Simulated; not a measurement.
# Single-point calculation, with input and output: I

I (I4/mmm, 1 atom in the cell), computed with DFT, r2SCAN, plane waves, PAW, no spin polarisation.

The structure derives from a Materials Project entry. Figures and captions count atoms from 1; the log counts them from 0 in places.

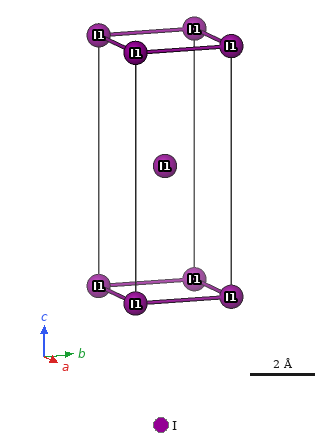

Figure 1. The structure as given in the input (ball-and-stick view of the cell 2 times as large as that of the calculation, set on its symmetry axes, seen slightly off an axis; atoms are numbered from 1 in the order of the input). Near neighbours in the crystal (not all of them lie inside the picture): I has 4 I at 3.24 Å.

Input
```yaml
crystal:
  lattice:
    - [-1.6179365942, 1.6179365942, 4.0196583914]
    - [1.6179365942, -1.6179365942, 4.0196583914]
    - [1.6179365942, 1.6179365942, -4.0196583914]
  atoms:
    - { symbol: I, position: [0.0, 0.0, 0.0] }
basis:
  ecutwfc: 500
  xc_grid: 3
kpoints:
  mp_grid: { grid: [18, 18, 18] }
hamiltonian:
  xc: r2scan
scf:
  occupations: { method: tetrahedron_uncorrected }
output:
  forces: true
  eigenvalues: true
  stress: true
```

Launch command:
```bash
dft run input.yaml --threads 1 --pin off --max-ram 2560MiB --backend cpu --events-out ev --progress --plain --runs-dir out
```

The program's output
```
basis.fft_grid_basis auto: the FFT boxes are laid along the combinations [[1, 0, 1], [0, 1, 1], [0, 0, 1]] of the cell's own vectors, 3.236, 3.236 and 4.625 Å long. The dense box has 24×24×36 points. Along the cell's own vectors, as sized, it would have 36×36×36, 2.25 times as many. Of the 16 symmetry operations that the crystal satisfies within crystal.symmetry.tolerance (time reversal apart; of a slab, those that keep its plane) the dense box along the cell's own vectors carries 16, and the one as laid loses 12 of those. basis.fft_grid_basis: typed keeps the cell's own vectors: state it where this run's energies or levels are differenced outside the engine with another run's, or held beside a run that keeps those vectors.
Engine: dft, aarch64-unknown-linux-gnu
Pseudopotentials: kind: paw
Pseudopotential: I, paw, valence charge 17, recommended cutoff 500 eV (meta_gga), I.paw
Functional definition: r2SCAN
  parameter k0 = 0.174
  parameter k1 = 0.065
  parameter a1 = 4.9479
  exchange = r2scan_x(k0 = k0, k1 = k1, a1 = a1)
  correlation = r2scan_c
Crystal: 1 atoms, lattice volume = 42.089 Å³
Basis set: ecut = 500 eV, 1079 PW (Γ), FFT grids on a1+a3, a2+a3, a3, exchange–correlation on 72×72×108 points (27 copies of the dense FFT grid, shifted against one another)
Bands: 13, of which v1, the nominal top of the filled ones, is band 9 counted from 1 (8 counted from 0)
Symmetry: 16 space group operations
Space group: I4/mmm (ITA 139), of the structure as read, at distance tolerance 3.5e-5 Å
k-points: 480 of 5832
Non-local potential: I, projectors of the file, l = 0: 2, l = 1: 2, l = 2: 2, l = 3: 2
PAW form: soft (Blöchl's): semilocal exchange-correlation on the pseudo side does not see the compensation charge
PAW frozen core: I, regenerated for the run's functional (the file was generated under x = pbe(κ = 0.804, μ = 0.2195149727645171), c = pbe(β = 0.06672455060314922))
PAW one-centre angular grid: I, 590 points (default); XC on 160 Gauss nodes
Initial density: superposition of atomic densities (neutral atoms: chi_scale 0, normalization atom), corrected by the library's trained network
Initial wavefunctions: pseudopotential atomic-orbital guess
Functional: x = r2scan, c = r2scan; τ floored in thin density (d = 2e-4 eV/Å³)
SCF iter   1: F=—  HF=-7527.846170 eV  |F-HF|=—  |Δ(HF+E_count)|=         —  Δρ=2.15e-3  dr2=2.11e-3  dr2_τ=4.71e-4  ethr=1.77e-3  ⟨swp⟩=6.3  Hψ=42656  notcnv=0
preconditioner: auto → Kerker (q_TF=auto, 2.346 Å⁻¹)  [metal: no gap  n_scr=10 (ndim 8)  ℏωp=15.1 eV  f_vac=0.135]
SCF iter   2: F=—  HF=-7527.847032 eV  |F-HF|=—  |Δ(HF+E_count)|=   8.61e-4  Δρ=1.33e-3  dr2=8.78e-4  dr2_τ=1.15e-5  ethr=1.24e-5  ⟨swp⟩=3.0  Hψ=15445  notcnv=0  defer=137
SCF iter   3: F=—  HF=-7527.846876 eV  |F-HF|=—  |Δ(HF+E_count)|=   1.56e-4  Δρ=2.40e-4  dr2=4.34e-5  dr2_τ=4.60e-7  ethr=5.17e-6  ⟨swp⟩=3.0  Hψ=13971  notcnv=0  defer=137
SCF iter   4: F=—  HF=-7527.846859 eV  |F-HF|=—  |Δ(HF+E_count)|=   1.64e-5  Δρ=1.41e-4  dr2=2.31e-5  dr2_τ=1.10e-7  ethr=2.56e-7  ⟨swp⟩=3.0  Hψ=13958  notcnv=0  defer=137
SCF iter   5: F=—  HF=-7527.846860 eV  |F-HF|=—  |Δ(HF+E_count)|=   6.70e-7  Δρ=7.21e-5  dr2=6.26e-6  dr2_τ=1.56e-8  ethr=1.36e-7  ⟨swp⟩=3.7  Hψ=12358  notcnv=0  defer=137
SCF iter   6: F=—  HF=-7527.846860 eV  |F-HF|=—  |Δ(HF+E_count)|=   5.86e-7  Δρ=2.89e-5  dr2=6.06e-7  dr2_τ=4.32e-9  ethr=3.68e-8  ⟨swp⟩=2.3  Hψ=9816  notcnv=0  defer=137
SCF iter   7: F=-7527.846860 eV  HF=-7527.846860 eV  |F-HF|=4.63e-9  |Δ(HF+E_count)|=   6.54e-8  Δρ=6.24e-6  dr2=2.21e-8  dr2_τ=1.25e-10  ethr=5.88e-10  ⟨swp⟩=3.8  Hψ=28948  notcnv=0
SCF 1 converged in 7 iterations: F = -7527.846860 eV  dr2 = 2.21e-8
  greatest PAW one-centre occupation: 0.999 electrons in one spin orbital (limit 2), on the I atom at site 0 (counted from 0), in its partial waves of l = 2
SCF converged after 7 iterations
Free energy (F): -7527.846860 eV
Harris-Foulkes:  -7527.846860 eV  (|F-HF|=4.63e-9)
Internal energy: -7527.846860 eV  (E = F + TS)
E sigma→0 (E₀):  -7527.846860 eV
Entropy (-TS):   -0.000000 eV (-0.000 meV/atom)
Fermi energy:    5.275910 eV
--- Per-component energies (eV) ---
  E_band       = -410.526219
  E_kinetic    = 187.844554
  E_local      = -2034.497627  (includes V_loc(G=0)·N_el)
  E_nonlocal   = -92.324477
  E_hartree    = 1041.392734
  E_xc         = -120.405128
  E_vxc        = -139.176110  (∫ρ·V_xc dr)
  E_paw        = -4836.400765  (= ΣΔE_a)
  E_vpaw       = -423.417849  (= ΣTr[D̂ρ^β])
  E_aug_tail   = -0.000032  (compensation charges beyond the density's cutoff)
  E_vtau       = 8.263225  (kinetic-family band-sum trace: ∫τ·v_τ [+ j·A + Jᵃ·Aᵃ] dr)
  E_ewald      = -1673.529174
  E_core_change = 0.073053  (= ΣΔE_core)
  E_smearing   = -0.000000  (= −TS)
  E_closure    = 0.000000  (closes the sum)
  Σ components = -7527.846860   (vs F -7527.846860, Δ=0.00e0)
--- Forces (eV/Å), atoms counted from 1 ---
  atom   1  I      0.00000000     0.00000000     0.00000000
  max |Σ_I F_I| component: 9.86e-32 eV/Å
--- Stress (GPa, compression-positive) ---
       -0.067028      -0.000000      -0.000000
       -0.000000      -0.067028      -0.000000
        0.000000       0.000000      -0.257373
  P = ⅓ Tr σ = -0.1305 GPa (-1.305 kbar)
--- Band table (eV; the first three rows and the last of 480) ---
  k-point 0: bands = ["-41.0433", "-41.0181", "-40.8161", "-40.8161", "-40.7590", "-9.0259", "3.1001", "6.2029", "6.2029", "10.1844", "13.2210", "14.1567", "18.3387"]
  k-point 1: bands = ["-41.0420", "-41.0185", "-40.8163", "-40.8163", "-40.7585", "-8.9606", "3.1478", "5.9018", "5.9178", "10.2948", "13.6746", "14.5618", "16.9986"]
  k-point 2: bands = ["-41.0382", "-41.0196", "-40.8168", "-40.8168", "-40.7571", "-8.7675", "3.2856", "5.1781", "5.2225", "10.5897", "14.8532", "15.6105", "15.8368"]
  k-point 479: bands = ["-41.0433", "-41.0181", "-40.8160", "-40.8160", "-40.7588", "-8.8147", "1.2079", "6.0203", "6.0203", "12.7516", "13.2899", "16.2187", "20.1634"]
```

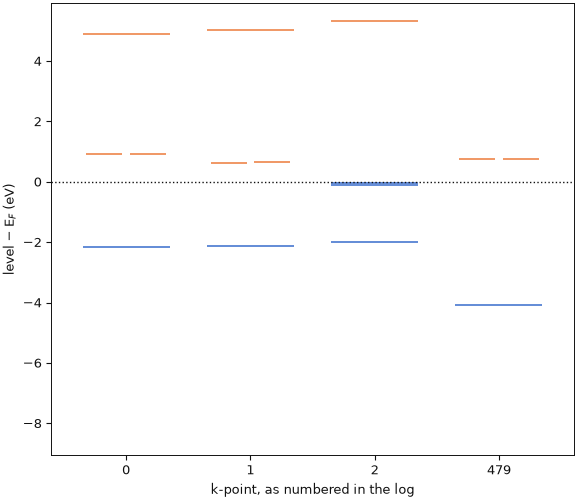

Figure 2. Kohn–Sham levels near the Fermi level (dotted) at the few k-points that the log prints; levels within 0.02 eV of each other stand side by side. The system is metallic on the full mesh.

Results in brief

- outcome: converged
- space group (tolerance 0.01 Å): I4/mmm (139)
- electrons treated: 17
- free energy: −7527.8469 eV
- Fermi energy: 5.276 eV
- gap on the k-point mesh: none (metallic)
- pressure: −0.13 GPa
- largest force (length of the vector): under 0.001 eV/Å
- hardware: 1 thread of Arm Neoverse V2, 24 GiB of memory available, shared host
- wall time: 28 s
- peak memory: 0.57 GiB

Remarks

Settings chosen away from the usual ones: scf.occupations.width removed; scf.occupations.method set to tetrahedron_uncorrected (from gaussian); basis.xc_grid set to 3. The cell holds an odd number of electrons but the run has no spin polarisation, so it comes out as a metal.
